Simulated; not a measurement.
# Spectral function of monolayer SrBi₂O₄

A single sheet of SrBi₂O₄, cut from the crystal (space group C2/m), with relaxed atoms (a = 4.225 Å and b = 5.620 Å in the plane). On the left, the states along lines of the zone; on the right, cuts at fixed wave vector, each scaled to its own maximum. Computed with LDA (a plane-wave cutoff of 420 eV and 6 × 6 × 1 k-points). Zero is the highest filled state on the path.

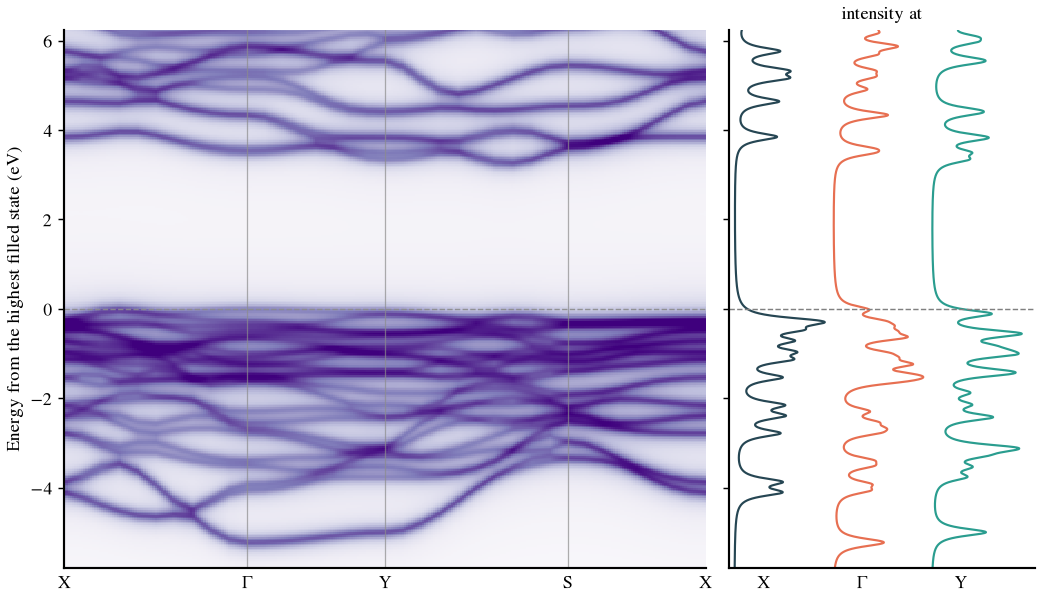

The highest filled state on the path lies between X and Γ, about 30 % of the way from X, the lowest empty one between S and Y, about 30 % of the way from S: an indirect gap of 3.24 eV, with 3.39 eV for the smallest vertical step, between S and Y, about 30 % of the way from S. The curve at X has its uppermost filled peaks at −0.30 and −0.44 eV.

For this picture levels are drawn 200 meV wide (full width at half height), and joined by number between the computed points, so a crossing can look like a narrow gap; dark means much weight. Intensities here are pure spectral weight; light polarisation and matrix elements would change them. Photoemission itself sees only the part below zero. Whether SrBi₂O₄ takes this crystal structure at room conditions isn't tested here. Gaps from this functional are too small as a rule. Spin–orbit coupling is left out. It splits the 6p states of Bi by over 1 eV, so the real states there look different.

The run (SCF, states at listed k-points and DOS, LDA, SrBi2O4, 14 atoms, k-mesh 6×6×1, cutoff 420 eV) took 22 s on 8 threads of Arm Neoverse V1, shared host.
